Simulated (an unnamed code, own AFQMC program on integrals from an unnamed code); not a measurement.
# PN (singlet): AFQMC on the coupled-cluster ladder, cc-pVTZ

Aim: compute PN (singlet) with auxiliary-field quantum Monte Carlo on the same integrals as coupled cluster, and set the energies side by side.

Computed with the unnamed code, Gaussian basis, and an in-house AFQMC program on its integrals; all values are calculated. Level: cc-pVTZ, frozen cores.

To be run: PBE (unrestricted); r2SCAN (unrestricted); PBE0 (unrestricted); B3LYP (unrestricted); wB97M-V (unrestricted); B2PLYP (unrestricted); CCSD(T) on RHF; CCSDT(Q) on RHF; CCSD(T) on RHF; CCSD(T) on RHF; Phaseless AFQMC, CISD trial on RHF; UHF; CCSD(T) on UHF; CCSDT(Q) on UHF; Phaseless AFQMC, CISD trial on UHF; Phaseless AFQMC, single-determinant trial on UHF.

3 further runs of the same task are left out: 3 that didn't finish.

## Step 1: The system

The geometry is a PBE0/def2-TZVP stationary point (not a proven minimum).

2 atoms, charge 0, spin multiplicity 1.

Atoms are counted from 1 here; the program's logs count them from 0.

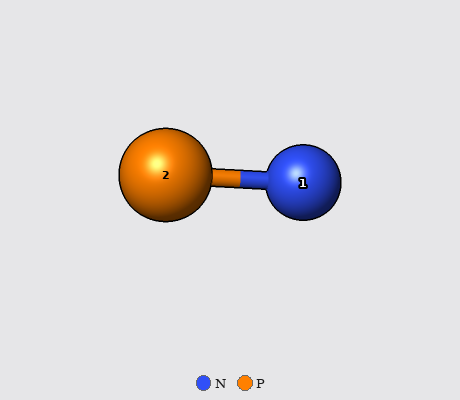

The structure; nitrogen blue, phosphorus orange; atoms are numbered from 1 in the order of the file.

## Step 2: PBE (unrestricted)

in.yaml

```yaml
crystal:
  periodic: [false, false, false]
  atoms:
    - {symbol: N, position_ang: [0.000000, 0.000000, 0.000000]}
    - {symbol: P, position_ang: [0.000000, 0.000000, 1.479400]}
basis:
  gaussian: {orbitals: cc-pVTZ}
magnetization: {spin_polarized: true, initial_magnetization: 0}
hamiltonian: {xc: {name: PBE}}
output: {orbitals: {seedname: orbitals}}
```

On the command line:

```bash
> dft run in.yaml --threads 1 --pin off --events-out ev --progress --plain --max-ram 1843MiB
```

The log of the run:

```text
Functional definition: PBE
  name "PBE"
  cite "Perdew, Burke & Ernzerhof, Phys. Rev. Lett. 77, 3865 (1996) doi:10.1103/PhysRevLett.77.3865"
  parent pbe
  parameter kappa = 0.804
  parameter beta = 0.06672455060314922
  exchange = pbe_x(kappa = kappa, mu = beta*pi^2/3)
  correlation = pbe_c(beta = beta)
440 factors; their error is unknown
mean field evaluation 1: about -10757.7674 eV, gradient 5.8e1 eV
mean field evaluation 2: about -10641.1821 eV, gradient 1.2e2 eV
mean field evaluation 4: about -10771.8658 eV, gradient 1.1e1 eV
mean field evaluation 8: about -10772.4997 eV, gradient 1.3e-1 eV
mean field evaluation 16: about -10772.4861 eV, gradient 2.5e-5 eV
mean field -10772.48613231 eV, -395.8815635092 hartree, gradient 2.5e-5 eV, S^2 0.000000; 0 other end points of the search recorded, 0 dependent functions left out
reference -10772.48615181 eV, -395.8815642255 hartree; 11, 11 occupied and 53, 53 virtual orbitals, 440 factors
Total energy: -10772.48615181 eV, -395.8815642255 hartree
```

Run time: 1 s. Hardware: 1 thread of Arm Neoverse V1, shared host.

From the report: ⟨S²⟩ of the determinant 0.000 (pure singlet: 0.00).

## Step 3: r2SCAN (unrestricted)

Edit in.yaml of step 2 so:

```diff
@@ -8,3 +8,2 @@
 magnetization: {spin_polarized: true, initial_magnetization: 0}
-hamiltonian: {xc: {name: PBE}}
-output: {orbitals: {seedname: orbitals}}
+hamiltonian: {xc: {name: r2SCAN}}
```

The command is unchanged.

The log of the run:

```text
Functional definition: r2SCAN
  name "r2SCAN"
  cite "Furness, Kaplan, Ning, Perdew & Sun, J. Phys. Chem. Lett. 11, 8208 (2020) doi:10.1021/acs.jpclett.0c02405"
  cite "Furness, Kaplan, Ning, Perdew & Sun, J. Phys. Chem. Lett. 11, 9248 (2020) doi:10.1021/acs.jpclett.0c03077"
  parent r2scan
  parameter k0 = 0.174
  parameter k1 = 0.065
  parameter a1 = 4.9479
  exchange = r2scan_x(k0 = k0, k1 = k1, a1 = a1)
  correlation = r2scan_c
440 factors; their error is unknown
mean field evaluation 1: about -10764.1485 eV, gradient 5.3e1 eV
mean field evaluation 2: about -10668.1702 eV, gradient 1.1e2 eV
mean field evaluation 4: about -10776.5191 eV, gradient 6.8e0 eV
mean field evaluation 8: about -10776.7801 eV, gradient 5.2e-2 eV
mean field evaluation 16: about -10776.7698 eV, gradient 2.6e-6 eV
mean field -10776.76975407 eV, -396.0389837051 hartree, gradient 2.4e-6 eV, S^2 0.000000; 0 other end points of the search recorded, 0 dependent functions left out
reference -10776.76976081 eV, -396.0389839529 hartree; 11, 11 occupied and 53, 53 virtual orbitals, 440 factors
Total energy: -10776.76976081 eV, -396.0389839529 hartree
```

Wall time 2.4 s (1 thread of Arm Neoverse V1, shared host).

From the report: ⟨S²⟩ of the determinant 0.000 (pure singlet: 0.00).

## Step 4: PBE0 (unrestricted)

Edit in.yaml of step 3 so:

```diff
@@ -8,2 +8,3 @@
 magnetization: {spin_polarized: true, initial_magnetization: 0}
-hamiltonian: {xc: {name: r2SCAN}}
+hamiltonian: {xc: {name: PBE0}}
+output: {orbitals: {seedname: orbitals}}
```

Same command.

The log of the run:

```text
Functional definition: PBE0
  name "PBE0"
  cite "Adamo & Barone, J. Chem. Phys. 110, 6158 (1999) doi:10.1063/1.478522"
  cite "Perdew, Burke & Ernzerhof, Phys. Rev. Lett. 77, 3865 (1996) doi:10.1103/PhysRevLett.77.3865"
  parent pbe
  parameter a = 0.25
  parameter kappa = 0.804
  parameter beta = 0.06672455060314922
  exchange = (1 - a)*pbe_x(kappa = kappa, mu = beta*pi^2/3) + a*exact_x
  correlation = pbe_c(beta = beta)
462 factors; their error is unknown
mean field evaluation 1: about -10762.9381 eV, gradient 4.7e1 eV
mean field evaluation 2: about -10702.4872 eV, gradient 1.0e2 eV
mean field evaluation 4: about -10772.8300 eV, gradient 2.5e0 eV
mean field evaluation 8: about -10772.8610 eV, gradient 1.0e-1 eV
mean field evaluation 16: about -10772.9426 eV, gradient 2.7e-5 eV
mean field -10772.94255195 eV, -395.8983366216 hartree, gradient 2.7e-5 eV, S^2 0.000000; 1 other end points of the search recorded, 0 dependent functions left out
reference -10772.94256665 eV, -395.8983371617 hartree; 11, 11 occupied and 53, 53 virtual orbitals, 462 factors
Total energy: -10772.94256665 eV, -395.8983371617 hartree
```

It took 1.2 s on 1 thread of Arm Neoverse V1, shared host.

From the report: ⟨S²⟩ of the determinant 0.000 (pure singlet: 0.00).

## Step 5: B3LYP (unrestricted)

Edit in.yaml of step 4 so:

```diff
@@ -8,3 +8,2 @@
 magnetization: {spin_polarized: true, initial_magnetization: 0}
-hamiltonian: {xc: {name: PBE0}}
-output: {orbitals: {seedname: orbitals}}
+hamiltonian: {xc: {name: B3LYP}}
```

Same command.

The log of the run:

```text
Functional definition: B3LYP
  name "B3LYP"
  cite "Stephens, Devlin, Chabalowski & Frisch, J. Phys. Chem. 98, 11623 (1994) doi:10.1021/j100096a001"
  cite "Becke, Phys. Rev. A 38, 3098 (1988) doi:10.1103/PhysRevA.38.3098"
  cite "Lee, Yang & Parr, Phys. Rev. B 37, 785 (1988) doi:10.1103/PhysRevB.37.785"
  cite "Vosko, Wilk & Nusair, Can. J. Phys. 58, 1200 (1980) doi:10.1139/p80-159"
  parameter a0 = 0.2
  parameter ax = 0.72
  parameter ac = 0.81
  exchange = (1 - a0 - ax)*slater_x + ax*b88_x + a0*exact_x
  correlation = (1 - ac)*vwn_rpa_c + ac*lyp_c
443 factors; their error is unknown
mean field evaluation 1: about -10766.9448 eV, gradient 5.2e1 eV
mean field evaluation 2: about -10689.5061 eV, gradient 1.1e2 eV
mean field evaluation 4: about -10778.6976 eV, gradient 4.2e0 eV
mean field evaluation 8: about -10778.7887 eV, gradient 1.9e-2 eV
mean field evaluation 16: about -10778.8513 eV, gradient 2.8e-5 eV
mean field -10778.85133262 eV, -396.1154803059 hartree, gradient 2.8e-5 eV, S^2 0.000000; 0 other end points of the search recorded, 0 dependent functions left out
reference -10778.85147819 eV, -396.1154856554 hartree; 11, 11 occupied and 53, 53 virtual orbitals, 443 factors
Total energy: -10778.85147819 eV, -396.1154856554 hartree
```

It took 0.99 s on 1 thread of Arm Neoverse V1, shared host.

From the report: ⟨S²⟩ of the determinant 0.000 (pure singlet: 0.00).

## Step 6: wB97M-V (unrestricted)

Edit in.yaml of step 5 so:

```diff
@@ -8,2 +8,3 @@
 magnetization: {spin_polarized: true, initial_magnetization: 0}
-hamiltonian: {xc: {name: B3LYP}}
+hamiltonian: {xc: {name: wB97M-V}}
+output: {orbitals: {seedname: orbitals}}
```

The command is unchanged.

The log of the run:

```text
Functional definition: wB97M-V
  name "wB97M-V"
  cite "Mardirossian & Head-Gordon, J. Chem. Phys. 144, 214110 (2016) doi:10.1063/1.4952647"
  cite "Becke, J. Chem. Phys. 107, 8554 (1997) doi:10.1063/1.475007"
  cite "Vydrov & Van Voorhis, J. Chem. Phys. 133, 244103 (2010) doi:10.1063/1.3521275"
  # Of w^i u^j: cxij and so on, Table III.
  parameter omega = 0.3/bohr
  parameter cx = 0.15
  parameter cx01 = 1.007
  parameter cx10 = 0.259
  parameter css00 = 0.443
  parameter css04 = -1.437
  parameter css10 = -4.535
  parameter css20 = -3.390
  parameter css43 = 4.278
  parameter cos00 = 1.000
  parameter cos10 = 1.358
  parameter cos20 = 2.924
  parameter cos21 = -8.812
  parameter cos60 = -1.390
  parameter cos61 = 9.142
  parameter b = 6.0
  parameter c = 0.01
  gx(w, u) = 1 - cx + cx01*u + cx10*w
  gss(w, u) = css00 + css04*u^4 + css10*w + css20*w^2 + css43*w^4*u^3
  gos(w, u) = cos00 + cos10*w + (cos20 + cos21*u)*w^2 + (cos60 + cos61*u)*w^6
  exchange = spin_sum(e_x_unif_sr(omega)*gx(b97_w, b97_u_x)) + cx*exact_x_sr(omega) + exact_x_lr(omega)
  correlation = spin_sum(e_c_pw_mod_same_spin*gss(b97_w, b97_u_same))
      + integral(e_c_pw_mod_opposite_spin*gos(b97_w_opposite, b97_u_opposite)) + vv10(b, c)
440 factors; their error is unknown
72 factors; integrals over basis functions are off by at most 1.1e-4 eV
mean field evaluation 1: about -10770.9882 eV, gradient 3.9e1 eV
mean field evaluation 2: about -10755.9802 eV, gradient 6.5e1 eV
mean field evaluation 4: about -10777.5222 eV, gradient 7.4e-1 eV
mean field evaluation 8: about -10777.5676 eV, gradient 1.1e-2 eV
mean field -10777.56762684 eV, -396.0683049885 hartree, gradient 8.8e-5 eV, S^2 0.000000; 0 other end points of the search recorded, 0 dependent functions left out
reference -10777.56765201 eV, -396.0683059135 hartree; 11, 11 occupied and 53, 53 virtual orbitals, 440 factors
Total energy: -10777.56765201 eV, -396.0683059135 hartree
```

Run time: 3.1 s. Hardware: 1 thread of Arm Neoverse V1, shared host.

From the report: ⟨S²⟩ of the determinant 0.000 (pure singlet: 0.00).

## Step 7: B2PLYP (unrestricted)

Edit in.yaml of step 6 so:

```diff
@@ -8,3 +8,3 @@
 magnetization: {spin_polarized: true, initial_magnetization: 0}
-hamiltonian: {xc: {name: wB97M-V}}
-output: {orbitals: {seedname: orbitals}}
+hamiltonian: {xc: {name: B2PLYP}}
+correlation: {electrons: outside_noble_gas}
```

Same command.

The log of the run:

```text
Functional definition: B2PLYP
  name "B2PLYP"
  cite "Grimme, J. Chem. Phys. 124, 034108 (2006) doi:10.1063/1.2148954"
  cite "Becke, Phys. Rev. A 38, 3098 (1988) doi:10.1103/PhysRevA.38.3098"
  cite "Lee, Yang & Parr, Phys. Rev. B 37, 785 (1988) doi:10.1103/PhysRevB.37.785"
  parameter a = 0.53
  parameter c = 0.27
  exchange = (1 - a)*b88_x + a*exact_x
  correlation = (1 - c)*lyp_c + c*(mp2_os + mp2_ss)
380 factors; integrals over basis functions are off by at most 1.1e-3 eV
mean field evaluation 1: about -10763.8630 eV, gradient 3.9e1 eV
mean field evaluation 2: about -10763.9524 eV, gradient 3.9e1 eV
mean field evaluation 4: about -10770.8217 eV, gradient 4.8e0 eV
mean field evaluation 8: about -10770.9721 eV, gradient 1.3e-1 eV
mean field evaluation 16: about -10770.9722 eV, gradient 1.9e-5 eV
mean field evaluation 32: about -10770.9654 eV, gradient 1.8e-1 eV
mean field -10770.97221601 eV, -395.8259281111 hartree, gradient 1.6e-6 eV, S^2 0.000000; 6 other end points of the search recorded, 0 dependent functions left out
6 core orbitals not correlated: weight in the atoms' cores, before any rotation towards them, 1.000 or more for the frozen orbitals, at most 0.000 for the correlated occupied ones
reference -10770.97230843 eV, -395.8259315074 hartree; 5, 5 occupied and 53, 53 virtual orbitals, 380 factors
second order -12.18833315 eV of doubles, -0.00000000 eV of singles
Total energy: -10774.26315838 eV, -395.9468680124 hartree
```

Run time: 3.4 s. Hardware: 1 thread of Arm Neoverse V1, shared host.

From the report: ⟨S²⟩ of the determinant 0.000 (pure singlet: 0.00).

## Step 8: CCSD(T) on RHF

in.yaml

```yaml
crystal:
  periodic: [false, false, false]
  atoms:
    - {symbol: N, position_ang: [0.000000, 0.000000, 0.000000]}
    - {symbol: P, position_ang: [0.000000, 0.000000, 1.479400]}
basis:
  gaussian: {orbitals: cc-pVTZ}
magnetization: {spin_polarized: false}
correlation: {method: ccsd_t, electrons: outside_noble_gas, hamiltonian_folder: ham}
```

The command is unchanged.

The log of the run:

```text
Functional definition: HF
  name "HF"
  cite "Fock, Z. Phys. 61, 126 (1930) doi:10.1007/BF01340294"
  parent pbe
  exchange = exact_x
  correlation = 0
380 factors; integrals over basis functions are off by at most 1.1e-3 eV
mean field evaluation 1: about -10749.8469 eV, gradient 3.8e1 eV
mean field evaluation 2: about -10749.8569 eV, gradient 3.8e1 eV
mean field evaluation 4: about -10753.2642 eV, gradient 2.4e0 eV
mean field evaluation 8: about -10753.2989 eV, gradient 6.7e-4 eV
mean field evaluation 16: about -10753.2845 eV, gradient 2.9e-1 eV
mean field -10753.29892346 eV, -395.1764465895 hartree, gradient 6.3e-6 eV, S^2 0.000000; 0 other end points of the search recorded, 0 dependent functions left out; unrestricted orbitals would lower it
6 core orbitals not correlated: weight in the atoms' cores, before any rotation towards them, 1.000 or more for the frozen orbitals, at most 0.000 for the correlated occupied ones
reference -10753.29892346 eV, -395.1764465895 hartree; 5, 5 occupied and 53, 53 virtual orbitals, 380 factors
second order -9.45074089 eV of doubles, -0.00000000 eV of singles
cycle   1  -8.86207882 eV  change    5.9e-1 eV  update   1.2e-1
cycle   2  -9.32137495 eV  change   -4.6e-1 eV  update   4.4e-2
cycle   3  -9.41834904 eV  change   -9.7e-2 eV  update   1.6e-2
cycle   4  -9.41812625 eV  change    2.2e-4 eV  update   4.8e-3
cycle   5  -9.42430352 eV  change   -6.2e-3 eV  update   2.2e-3
cycle   6  -9.42496859 eV  change   -6.7e-4 eV  update   5.2e-4
cycle   7  -9.42503842 eV  change   -7.0e-5 eV  update   1.5e-4
cycle   8  -9.42517995 eV  change   -1.4e-4 eV  update   4.5e-5
cycle   9  -9.42519466 eV  change   -1.5e-5 eV  update   1.3e-5
cycle  10  -9.42518365 eV  change    1.1e-5 eV  update   3.5e-6
perturbative correction -0.62308483 eV, -0.0228979453 hartree
Total energy: -10763.34719195 eV, -395.5457136453 hartree
```

It took 0.84 s on 1 thread of Arm Neoverse V1, shared host.

From the report: correlation -10.0483 eV; T1 0.019; largest double amplitude 0.11.

This run also writes the integrals to the folder ham.

## Step 9: CCSDT(Q) on RHF

Edit in.yaml of step 8 so:

```diff
@@ -8,2 +8,2 @@
 magnetization: {spin_polarized: false}
-correlation: {method: ccsd_t, electrons: outside_noble_gas, hamiltonian_folder: ham}
+correlation: {method: ccsdt_q, electrons: outside_noble_gas}
```

The command is unchanged.

The log of the run:

```text
Functional definition: HF
  name "HF"
  cite "Fock, Z. Phys. 61, 126 (1930) doi:10.1007/BF01340294"
  parent pbe
  exchange = exact_x
  correlation = 0
730 factors; integrals over basis functions are off by at most 2.2e-7 eV
mean field evaluation 1: about -10749.8510 eV, gradient 3.8e1 eV
mean field evaluation 2: about -10749.8588 eV, gradient 3.8e1 eV
mean field evaluation 4: about -10753.2643 eV, gradient 2.4e0 eV
mean field evaluation 8: about -10753.2989 eV, gradient 6.6e-4 eV
mean field evaluation 16: about -10753.2879 eV, gradient 2.9e-1 eV
mean field -10753.29894118 eV, -395.1764472404 hartree, gradient 3.4e-6 eV, S^2 0.000000; 0 other end points of the search recorded, 0 dependent functions left out; unrestricted orbitals would lower it
6 core orbitals not correlated: weight in the atoms' cores, before any rotation towards them, 1.000 or more for the frozen orbitals, at most 0.000 for the correlated occupied ones
reference -10753.29894118 eV, -395.1764472404 hartree; 5, 5 occupied and 53, 53 virtual orbitals, 730 factors
second order -9.45076118 eV of doubles, -0.00000000 eV of singles
cycle   1  -8.86207207 eV  change    5.9e-1 eV  update   1.4e-1
cycle   2  -9.61004067 eV  change   -7.5e-1 eV  update   9.2e-2
cycle   3  -10.07297856 eV  change   -4.6e-1 eV  update   2.8e-2
cycle   4  -10.04829609 eV  change    2.5e-2 eV  update   1.2e-2
cycle   5  -10.02146595 eV  change    2.7e-2 eV  update   5.5e-3
cycle   6  -10.03264173 eV  change   -1.1e-2 eV  update   2.7e-3
cycle   7  -10.04125985 eV  change   -8.6e-3 eV  update   1.3e-3
cycle   8  -10.04029393 eV  change    9.7e-4 eV  update   3.7e-4
cycle   9  -10.04003486 eV  change    2.6e-4 eV  update   1.4e-4
cycle  10  -10.04022141 eV  change   -1.9e-4 eV  update   5.0e-5
cycle  11  -10.04013716 eV  change    8.4e-5 eV  update   2.4e-5
cycle  12  -10.04011515 eV  change    2.2e-5 eV  update   1.1e-5
cycle  13  -10.04012459 eV  change   -9.4e-6 eV  update   4.7e-6
cycle  14  -10.04012381 eV  change    7.8e-7 eV  update   1.8e-6
cycle  15  -10.04012178 eV  change    2.0e-6 eV  update   7.2e-7
cycle  16  -10.04012313 eV  change   -1.4e-6 eV  update   2.9e-7
cycle  17  -10.04012338 eV  change   -2.4e-7 eV  update   1.6e-7
perturbative correction -0.08034690 eV, -0.0029526941 hartree
Total energy: -10763.41941145 eV, -395.5483676632 hartree
```

Wall time 26 s (1 thread of Arm Neoverse V1, shared host); peak memory 0.43 GiB.

From the report: correlation -10.1205 eV; T1 0.019; largest double amplitude 0.13.

## Step 10: CCSD(T) on RHF

Edit in.yaml of step 9 so:

```diff
@@ -6,4 +6,4 @@
 basis:
-  gaussian: {orbitals: cc-pVTZ}
+  gaussian: {orbitals: def2-TZVPP}
 magnetization: {spin_polarized: false}
-correlation: {method: ccsdt_q, electrons: outside_noble_gas}
+correlation: {method: ccsd_t, electrons: outside_noble_gas}
```

Same command.

The log of the run:

```text
Functional definition: HF
  name "HF"
  cite "Fock, Z. Phys. 61, 126 (1930) doi:10.1007/BF01340294"
  parent pbe
  exchange = exact_x
  correlation = 0
447 factors; integrals over basis functions are off by at most 1.1e-3 eV
mean field evaluation 1: about -10749.6507 eV, gradient 3.9e1 eV
mean field evaluation 2: about -10749.6594 eV, gradient 3.9e1 eV
mean field evaluation 4: about -10753.2511 eV, gradient 2.6e0 eV
mean field evaluation 8: about -10753.2875 eV, gradient 1.0e-1 eV
mean field evaluation 16: about -10748.2775 eV, gradient 4.7e1 eV
mean field -10753.28761076 eV, -395.1760308553 hartree, gradient 2.9e-6 eV, S^2 0.000000; 0 other end points of the search recorded, 0 dependent functions left out; unrestricted orbitals would lower it
6 core orbitals not correlated: weight in the atoms' cores, before any rotation towards them, 1.000 or more for the frozen orbitals, at most 0.000 for the correlated occupied ones
reference -10753.28761076 eV, -395.1760308553 hartree; 5, 5 occupied and 62, 62 virtual orbitals, 447 factors
second order -9.41024744 eV of doubles, -0.00000000 eV of singles
cycle   1  -8.84345890 eV  change    5.7e-1 eV  update   1.2e-1
cycle   2  -9.29813076 eV  change   -4.5e-1 eV  update   4.4e-2
cycle   3  -9.39793159 eV  change   -1.0e-1 eV  update   1.7e-2
cycle   4  -9.39690490 eV  change    1.0e-3 eV  update   4.9e-3
cycle   5  -9.40268384 eV  change   -5.8e-3 eV  update   2.2e-3
cycle   6  -9.40339487 eV  change   -7.1e-4 eV  update   5.2e-4
cycle   7  -9.40347181 eV  change   -7.7e-5 eV  update   1.5e-4
cycle   8  -9.40360920 eV  change   -1.4e-4 eV  update   4.6e-5
cycle   9  -9.40362954 eV  change   -2.0e-5 eV  update   1.4e-5
cycle  10  -9.40361806 eV  change    1.1e-5 eV  update   3.7e-6
perturbative correction -0.62125888 eV, -0.0228308427 hartree
Total energy: -10763.31248770 eV, -395.5444382879 hartree
```

Run time: 1.1 s. Hardware: 1 thread of Arm Neoverse V1, shared host.

From the report: correlation -10.0249 eV; T1 0.020; largest double amplitude 0.11.

## Step 11: CCSD(T) on RHF

Edit in.yaml of step 10 so:

```diff
@@ -6,3 +6,3 @@
 basis:
-  gaussian: {orbitals: def2-TZVPP}
+  gaussian: {orbitals: "def2-QZVPP.json"}
 magnetization: {spin_polarized: false}
```

Same command.

The log of the run:

```text
Functional definition: HF
  name "HF"
  cite "Fock, Z. Phys. 61, 126 (1930) doi:10.1007/BF01340294"
  parent pbe
  exchange = exact_x
  correlation = 0
771 factors; integrals over basis functions are off by at most 9.8e-4 eV
mean field evaluation 1: about -10749.8535 eV, gradient 4.0e1 eV
mean field evaluation 2: about -10749.8568 eV, gradient 4.0e1 eV
mean field evaluation 4: about -10753.5935 eV, gradient 2.7e0 eV
mean field evaluation 8: about -10753.6313 eV, gradient 9.9e-2 eV
mean field evaluation 16: about -10748.3370 eV, gradient 4.8e1 eV
mean field -10753.63134838 eV, -395.1886629799 hartree, gradient 2.8e-6 eV, S^2 0.000000; 0 other end points of the search recorded, 0 dependent functions left out; unrestricted orbitals would lower it
6 core orbitals not correlated: weight in the atoms' cores, before any rotation towards them, 1.000 or more for the frozen orbitals, at most 0.000 for the correlated occupied ones
reference -10753.63134838 eV, -395.1886629799 hartree; 5, 5 occupied and 116, 116 virtual orbitals, 771 factors
second order -10.04961798 eV of doubles, -0.00000000 eV of singles
cycle   1  -9.33876196 eV  change    7.1e-1 eV  update   1.2e-1
cycle   2  -9.80959932 eV  change   -4.7e-1 eV  update   4.5e-2
cycle   3  -9.90863597 eV  change   -9.9e-2 eV  update   1.6e-2
cycle   4  -9.90665706 eV  change    2.0e-3 eV  update   4.8e-3
cycle   5  -9.91162465 eV  change   -5.0e-3 eV  update   2.1e-3
cycle   6  -9.91248810 eV  change   -8.6e-4 eV  update   5.3e-4
cycle   7  -9.91250975 eV  change   -2.2e-5 eV  update   1.6e-4
cycle   8  -9.91264403 eV  change   -1.3e-4 eV  update   4.8e-5
cycle   9  -9.91268887 eV  change   -4.5e-5 eV  update   1.5e-5
cycle  10  -9.91267676 eV  change    1.2e-5 eV  update   3.9e-6
perturbative correction -0.67637672 eV, -0.0248563862 hartree
Total energy: -10764.22040187 eV, -395.5778035179 hartree
```

Run time: 5.5 s. Hardware: 1 thread of Arm Neoverse V1, shared host; peak memory 0.45 GiB.

From the report: correlation -10.5891 eV; T1 0.019; largest double amplitude 0.10.

[end of part 1 of 2]
